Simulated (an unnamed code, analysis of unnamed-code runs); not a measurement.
**Na_i (8-fold void) in Na2MoO4 (Fd-3m): charge-transition levels and formation energies**

Charge states of Na_i (8-fold void) in Na2MoO4 (Fd-3m), set against the band edges. Model: a cell of 56 host atoms with 1 Na put in.

Main program and level: unnamed code; place-levels on PBEsol runs: charge-transition levels and formation energies with image-charge correction and potential alignment at the atomic sites.

## 1. Set-up

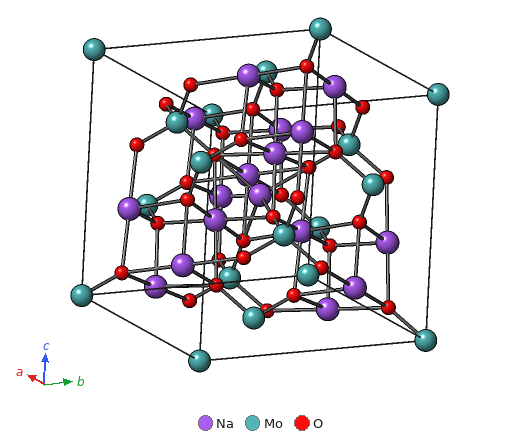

Start, viewed from a free direction; sodium purple, molybdenum teal, oxygen red. Bonds to atoms that aren't drawn are left out. Some periodic images of atoms are drawn too.

The cell holds 57 atoms: 17 Na, 8 Mo and 32 O. Its edges and angles: a = 9.086 Å, b = 9.086 Å, c = 9.086 Å, α = 90.0°, β = 90.0°, γ = 90.0°. It derives from Na2MoO4 (space group Fd-3m). Nearest the centre at fractional (0.000, 1.000, 0.000): Na57 at 0.00 Å, Na1 at 1.97 Å, Na15 at 1.97 Å, Na6 at 1.97 Å, Na12 at 1.97 Å, O46 at 2.16 Å, O41 at 2.16 Å, O55 at 2.16 Å.

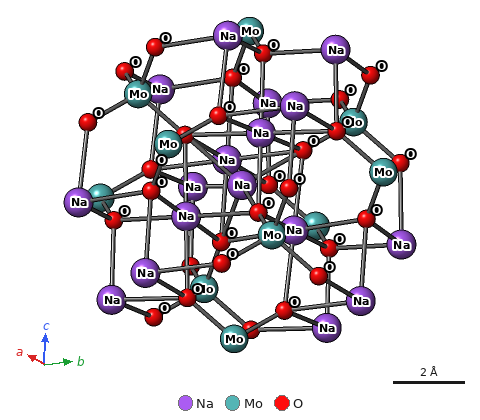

The atoms within 5 Å of the centre.

The host's dielectric constants go in as inputs: 2.94 for the electrons alone, 6.43 with the ions, from a response run on this crystal (DFPT, PBEsol) at that run's own cell.

The cell's shortest repeat is 9.1 Å.

## 2. Charge states

Levels follow from differences of total energies between charge states, each relaxed by itself.

Each atom starts 0.05 Å or so off its site in a random direction: a symmetric start keeps its symmetry, and would miss off-centre moves and Jahn–Teller distortions. Forces are taken at the zone centre alone. The cell holds 1 electron more than the neutral one, with a uniform background that keeps it neutral on the whole.

The sampling was tested on the host first: at the k-points planned (1x1x1 Gamma-centred) its energy lies 0.003 eV an atom from the dense-mesh value, under the bound of 0.02 eV set for this test; that bounds the host's error, not the defect's.

One of the inputs; charge, spin and start change from state to state.

qm1.relax_smeared/input.yaml

```yaml
crystal:
  lattice:
    - [9.08573038, 0.0, 0.0]
    - [0.0, 9.08573038, 0.0]
    - [0.0, 0.0, 9.08573038]
  atoms:
    - { symbol: Na, position: [0.125, 0.125, 0.125] }
    - { symbol: Na, position: [0.125, 0.625, 0.625] }
    - { symbol: Na, position: [0.625, 0.125, 0.625] }
    - { symbol: Na, position: [0.625, 0.625, 0.125] }
    - { symbol: Na, position: [0.125, 0.375, 0.375] }
    - { symbol: Na, position: [0.125, 0.875, 0.875] }
    - { symbol: Na, position: [0.625, 0.375, 0.875] }
    - { symbol: Na, position: [0.625, 0.875, 0.375] }
    - { symbol: Na, position: [0.375, 0.375, 0.125] }
    - { symbol: Na, position: [0.375, 0.875, 0.625] }
    - { symbol: Na, position: [0.875, 0.375, 0.625] }
    - { symbol: Na, position: [0.875, 0.875, 0.125] }
    - { symbol: Na, position: [0.375, 0.125, 0.375] }
    - { symbol: Na, position: [0.375, 0.625, 0.875] }
    - { symbol: Na, position: [0.875, 0.125, 0.875] }
    - { symbol: Na, position: [0.875, 0.625, 0.375] }
    - { symbol: Mo, position: [0.0, 0.0, 0.5] }
    - { symbol: Mo, position: [0.0, 0.5, 0.0] }
    - { symbol: Mo, position: [0.5, 0.0, 0.0] }
    - { symbol: Mo, position: [0.5, 0.5, 0.5] }
    - { symbol: Mo, position: [0.25, 0.25, 0.75] }
    - { symbol: Mo, position: [0.25, 0.75, 0.25] }
    - { symbol: Mo, position: [0.75, 0.25, 0.25] }
    - { symbol: Mo, position: [0.75, 0.75, 0.75] }
    - { symbol: O, position: [0.36275759, 0.36275759, 0.86275759] }
    - { symbol: O, position: [0.36275759, 0.86275759, 0.36275759] }
    - { symbol: O, position: [0.86275759, 0.36275759, 0.36275759] }
    - { symbol: O, position: [0.86275759, 0.86275759, 0.86275759] }
    - { symbol: O, position: [0.38724241, 0.11275759, 0.11275759] }
    - { symbol: O, position: [0.38724241, 0.61275759, 0.61275759] }
    - { symbol: O, position: [0.88724241, 0.11275759, 0.61275759] }
    - { symbol: O, position: [0.88724241, 0.61275759, 0.11275759] }
    - { symbol: O, position: [0.11275759, 0.11275759, 0.38724241] }
    - { symbol: O, position: [0.11275759, 0.61275759, 0.88724241] }
    - { symbol: O, position: [0.61275759, 0.11275759, 0.88724241] }
    - { symbol: O, position: [0.61275759, 0.61275759, 0.38724241] }
    - { symbol: O, position: [0.11275759, 0.38724241, 0.11275759] }
    - { symbol: O, position: [0.11275759, 0.88724241, 0.61275759] }
    - { symbol: O, position: [0.61275759, 0.38724241, 0.61275759] }
    - { symbol: O, position: [0.61275759, 0.88724241, 0.11275759] }
    - { symbol: O, position: [0.13724241, 0.13724241, 0.86275759] }
    - { symbol: O, position: [0.13724241, 0.63724241, 0.36275759] }
    - { symbol: O, position: [0.63724241, 0.13724241, 0.36275759] }
    - { symbol: O, position: [0.63724241, 0.63724241, 0.86275759] }
    - { symbol: O, position: [0.13724241, 0.36275759, 0.63724241] }
    - { symbol: O, position: [0.13724241, 0.86275759, 0.13724241] }
    - { symbol: O, position: [0.63724241, 0.36275759, 0.13724241] }
    - { symbol: O, position: [0.63724241, 0.86275759, 0.63724241] }
    - { symbol: O, position: [0.38724241, 0.38724241, 0.38724241] }
    - { symbol: O, position: [0.38724241, 0.88724241, 0.88724241] }
    - { symbol: O, position: [0.88724241, 0.38724241, 0.88724241] }
    - { symbol: O, position: [0.88724241, 0.88724241, 0.38724241] }
    - { symbol: O, position: [0.36275759, 0.13724241, 0.63724241] }
    - { symbol: O, position: [0.36275759, 0.63724241, 0.13724241] }
    - { symbol: O, position: [0.86275759, 0.13724241, 0.13724241] }
    - { symbol: O, position: [0.86275759, 0.63724241, 0.63724241] }
  supercell: [1, 1, 1]
  defects: [{ interstitial: { symbol: Na, position: [0.0, 1.0, 0.0] } }]
total_charge: -1
basis:
  ecutwfc: 420
  xc_grid: 2
hamiltonian:
  xc: pbesol
kpoints:
  mp_grid: { grid: [1, 1, 1] }
scf:
  occupations: { method: fermi_dirac, width: 0.01 }
  max_iter: 100
output:
  forces: true
  charged_corrections: { epsilon: 2.94, static_epsilon: 6.43 }
relax:
  f_tol: 0.01
  max_steps: 80
  random_displacement: { amplitude: 0.05, seed: 6311 }
checkpoint:
  write: "../qm1.relax_smeared.run"
  compress: false
  write_wavefunctions: true
  write_every: 100000
```

On the command line:

```
$ dft run input.yaml --threads 4 --pin off --max-ram 7536MiB --backend cpu --events-out ev --progress --plain --runs-dir out
```

The run of this state that the levels use, under PBEsol:

qm1.point/input.yaml

```yaml
crystal:
  checkpoint: "../qm1.relax_smeared.run"
  host: checkpoint
total_charge: -1
basis:
  ecutwfc: 420
  xc_grid: 2
hamiltonian:
  xc: pbesol
kpoints:
  mp_grid: { grid: [1, 1, 1] }
scf:
  occupations: { method: fermi_dirac, width: 0.01 }
  max_iter: 100
output:
  forces: true
  eigenvalues: true
  charged_corrections:
    epsilon: 2.94
    static_epsilon: 6.43
    defect_position: [0.0, 1.0, 0.0]
  eigenstates: { localisation: true }
  populations: true
  band_densities: [{ bands: [v1, v1] }, { bands: [c1, c1] }]
  write_density: true
  write_potential: true
  volumetric_format: npy
  elf: true
checkpoint:
  read: "../qm1.relax_smeared.run"
  write: "../qm1.point.run"
  compress: false
  write_wavefunctions: false
  write_every: 100000
```

Relaxations under PBEsol at the zone centre alone; times on 4 threads of Arm Neoverse V2, shared host:

```csv
charge,moment (μB),occupations,outcome,steps,largest displacement against the far atoms (Å),time
−1,0,fermi-dirac,converged,5,0.37,51 s
0,1,fermi-dirac,converged,5,0.38,74 s
−1,2,fermi-dirac,converged,6,0.37,92 s
```

Single points under PBEsol at the zone centre alone; times on 4 threads of Arm Neoverse V2, shared host:

```csv
charge,moment (μB),occupations,outcome,time
−1,0,fermi-dirac,converged,4.7 s
0,1,fermi-dirac,converged,12 s
−1,2,fermi-dirac,converged,14 s
```

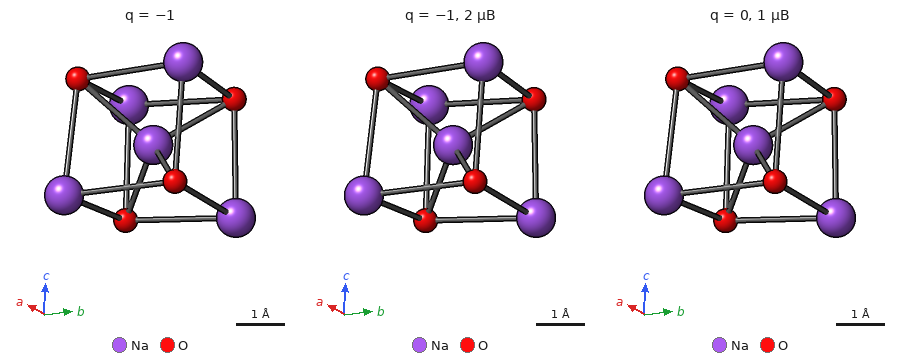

The structures near the centre after relaxation with PBEsol, by charge.

Distances (Å) from Na57 to the nearest atoms after relaxation with PBEsol:

```csv
charge,moment (μB),1.,2.,3.,4.,5.,6.
−1,0,O 2.13,O 2.13,O 2.13,O 2.13,Na 2.34,Na 2.34
−1,2,O 2.13,O 2.13,O 2.13,O 2.13,Na 2.34,Na 2.34
0,1,O 2.13,O 2.13,O 2.13,O 2.13,Na 2.34,Na 2.34
```

## 3. Placing the levels, PBEsol

A charged cell interacts with its images and the background, and its potential has another zero than the host's. place-levels removes the first by a point-charge model, screened by the static dielectric constant since the ions have relaxed around the charge, and the second by comparing potentials at atoms far from the defect.

The host is a run of the defect-free crystal in the same cutoffs, grids and k-points, so that basis and sampling errors cancel in part in the differences. Its band edges come from a run of the primitive cell that searches the zone for them. Chemical potentials are energies per atom of Na (bcc), run with the same functional and cutoff.

levels.point.yaml

```yaml
host:
  run: host.point.run
  levels_from: { run: edges.point.run }
states: [qm1.point.run, q0_M1.point.run, qm1_M2.point.run]
geometry_from:
  qm1.point.run: qm1.relax_smeared.run
  q0_M1.point.run: q0_M1.relax_smeared.run
  qm1_M2.point.run: qm1_M2.relax_smeared.run
  host.point.run: host.relax.run
chemical_potentials:
  Na:
    energy: -1475.868162
    dataset: "<sha256 of the dataset>"
epsilon: 2.94
static_epsilon: 6.43
vertical:
  - { from: qm1.point.run, to: qm1.point_neutral.run }
  - { from: qm1_M2.point.run, to: qm1_M2.point_neutral.run }
```

On the command line:

```
$ dft place-levels levels.point.yaml -- --threads 4 --pin off --max-ram 7536MiB
```

Numbers of over 12 decimals in the logs are rounded to 6 here.

The log of the run:

```text
[... repeated set-up lines and file paths are left out, and long positions are rounded to six places ...]
(0/-1) 4.463 eV above the valence edge (+4.604 eV without the band-filling correction), in the conduction band
formation energy of charge 0: +2.981 eV with the Fermi level at the valence edge
formation energy of charge -1: +7.445 eV with the Fermi level at the valence edge
vertical -1 to 0: no energy, since no alignment is typed
  the change from vertical[0].from (qm1.point.run) to vertical[0].to (qm1.point_neutral.run): by its potential at epsilon 2.94 it is spread over the cell along a vector, with an rms radius of about 7.6 Å (4.4 4.4 4.4 Å across the planes of the cell's [...]
vertical -1 to 0: no energy, since no alignment is typed
  the change from vertical[1].from (qm1_M2.point.run) to vertical[1].to (qm1_M2.point_neutral.run): by its potential at epsilon 2.94 it stands at 1.000 0.001 0.001, with an rms radius of about 7.1 Å (4.1 4.1 4.1 Å across the planes of the cell's vectors); [...]
  edges by pbesol of host.levels_from (edges.point.run), its mesh sampled to repeats of 32.12 Å (the valence edge -0.006 eV and the conduction edge -0.022 eV from those of the host's own run), gap 4.449 eV; the host is sampled to repeats of 9.09 Å
  the defect's cells are sampled to repeats of 9.09 Å, like sampling
  charge 0: +0.000 eV for its dipole among its images, +0.000 omitted
  states[1] (q0_M1.point.run): levels filled in part (TS 0.016 eV): its energy is of no whole electron's
  charge -1: -82239.4258 eV with its correction of -0.060 eV, at epsilon 6.43, aligned at sites: +0.4099 eV, mean over 32 atomic sites at or beyond 4.54 Å from the defect at [0.0000, 1.0000, 0.0000], with +0.000000 for the charge's moments and without [...]
  states[2] (qm1_M2.point.run): levels filled in part (TS 0.021 eV): its energy is of no whole electron's
  charge -1: states[0] (qm1.point.run) stands 0.071 eV higher, with a moment of 0.00 μB against 2.00
  states[0] (qm1.point.run): levels filled in part (TS 0.035 eV): its energy is of no whole electron's
  of states[1] (q0_M1.point.run): its only k-point is the zone centre, where a defect's energies can be off by tenths of an eV or more: see "From the zone centre to a mesh" in the quickstart; stability_check_not_made
  of states[2] (qm1_M2.point.run): it parts from the run at its places by a charge that spreads by about 4.1 Å along one vector (1.6 Å or more is wide), by its potential at epsilon 2.94, taken for that of held ions (one typed too small widens it), where the [...]
  of states[0] (qm1.point.run): it parts from the run at its places by a charge that spreads by about 4.4 Å along one vector (1.6 Å or more is wide), by its potential at epsilon 2.94, taken for that of held ions (one typed too small widens it), where the cell [...]
  vertical[0].from (qm1.point.run): levels filled in part (TS 0.035 eV): its energy is of no whole electron's
  of vertical[0].from (qm1.point.run): its only k-point is the zone centre, where a defect's energies can be off by tenths of an eV or more: see "From the zone centre to a mesh" in the quickstart; [...]
  vertical[0].to (qm1.point_neutral.run): levels filled in part (TS 0.017 eV): its energy is of no whole electron's
  of vertical[0].to (qm1.point_neutral.run): its only k-point is the zone centre, where a defect's energies can be off by tenths of an eV or more: see "From the zone centre to a mesh" in the quickstart; [...]
  vertical[1].from (qm1_M2.point.run): levels filled in part (TS 0.021 eV): its energy is of no whole electron's
  of vertical[1].from (qm1_M2.point.run): its only k-point is the zone centre, where a defect's energies can be off by tenths of an eV or more: see "From the zone centre to a mesh" in the quickstart; stability_check_not_made; [...]
  vertical[1].to (qm1_M2.point_neutral.run): levels filled in part (TS 0.018 eV): its energy is of no whole electron's
  of vertical[1].to (qm1_M2.point_neutral.run): its only k-point is the zone centre, where a defect's energies can be off by tenths of an eV or more: see "From the zone centre to a mesh" in the quickstart; stability_check_not_made
```

The job ended after 0.29 s (4 threads of Arm Neoverse V2, shared host).

Levels between the charges placed, in eV above the valence top:

```csv
,gap (eV),(0/−1)
PBEsol,4.45,4.46
```

Corrections by state:

```csv
charge,moment (μB),image terms and alignment (eV),band filling (eV),ε used,"over the lowest of its charge, as the program ranks them, band filling apart (eV)"
0,1.0,0.000,-,-,0.000
−1,2.0,-0.060,-0.141,6.43,0.000
−1,0.0,-0.064,-,6.43,0.071
```

The charged structures listed were also run neutral, and place-levels reads from each pair, by the potential or the spins, how wide the charge is by which they differ; that can be the carrier of either run.

```csv
charge,rms radius (Å),spread where it is widest against the cell (Å),wide from (Å),reading
−1,7.1,4.08,1.57,wide
```

The neutral runs of these pairs need not share the spin of the lowest neutral state, and very wide values only mean spread over the cell.

From the program's caveats on the states, each cut to its opening words:

- charge 0 (1 μB), −1 (2 μB), −1: its only k-point is the zone centre, where a defect's energies can be off by tenths of an eV or more
- charge 0 (1 μB), −1 (2 μB): flagged: stability check not made
- charge −1 (2 μB): it parts from the run at its places by a charge that spreads by about 4.1 Å along one vector (1.6 Å or more is wide), by its potential at epsilon 2.94, taken [...]
- charge −1 (2 μB): a band-filling correction moves a carrier to the host's band edge, which changes its energy by -0.141 eV
- charge −1: it parts from the run at its places by a charge that spreads by about 4.4 Å along one vector (1.6 Å or more is wide), by its potential at epsilon 2.94, taken [...]
- charge −1: its displacements don't fall off away from the defect: farther atoms stand 0.011 Å off the host's places

Formation energies (eV), elemental references (Δμ(Na) = 0.00 eV):

```csv
charge,Fermi level at the valence top,at the conduction bottom
0,2.98,2.98
−1,7.44,3.00
```

Charge transition levels, in eV, zero at the valence-band top of the host:

```csv
,conduction bottom,valence top
Na_i (8-fold void),4.45,0.00
```

```csv
,level,energy (eV)
Na_i (8-fold void),(0/−1),4.46
```

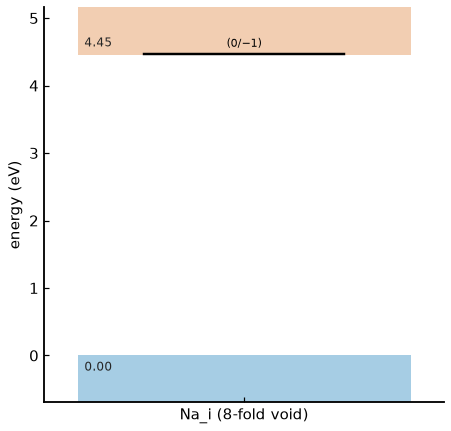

Charge transition levels. Shaded: valence and conduction bands.

## 4. Summary of results

* gap of the host: 4.45 eV (PBEsol)
* level (0/minus 1): 4.46 eV above the valence top, past the conduction bottom (4.60 eV above the valence top without the band-filling term)
* lowest of the charges placed, just above the valence top (0.02 eV): 0
* lowest of the charges placed, just below the conduction bottom (0.02 eV): 0
* lowest formation energy at mid-gap of the charges run, elemental references: 2.98 eV

Of the charges placed (−1 and 0), 0 is the lowest from 0.02 eV above the valence top to 0.02 eV below the conduction bottom, a gap of 4.45 eV. Charges above 0 were not placed, so these runs say nothing of levels that involve them. States placed: 0 at 1 μB; −1 at 2 μB and 0 μB. Other spin states or structures, where not listed, weren't placed. The program finds carriers beyond a band edge of the host and adds a band-filling term at charge −1 (-0.14 eV); steps to such a charge show no bound level, and a defect level inside a band would be read the same way. What this leaves open: sampling at the zone centre alone can move energies of charged and open-shell states by tenths of an eV or more in cells of this size; PBEsol makes the gap too small and tends to spread out bound carriers; where a gas molecule sets a chemical potential or the host's formation energy, its binding is uncorrected.

[Logs are printed without paths, hosts, clocks, repeated set-up lines and the standing remarks that a program may print on its own settings, such as how far it seeks lower states.]

[Hosts, paths, dates, database ids (printed as entryN), source tags and the programs' standing remarks are cut or masked in the printed files.]

[Where a table of states has a column of steps, it counts the stored structures, which are thinned; the runs took as many ionic steps or more.]

[A defect's name tells the site on which it was built; relaxed atoms can leave that site.]

[For some hosts the program warned that the k-mesh of the response run may be too coarse for force constants and the static dielectric constant; such warnings are not shown here.]
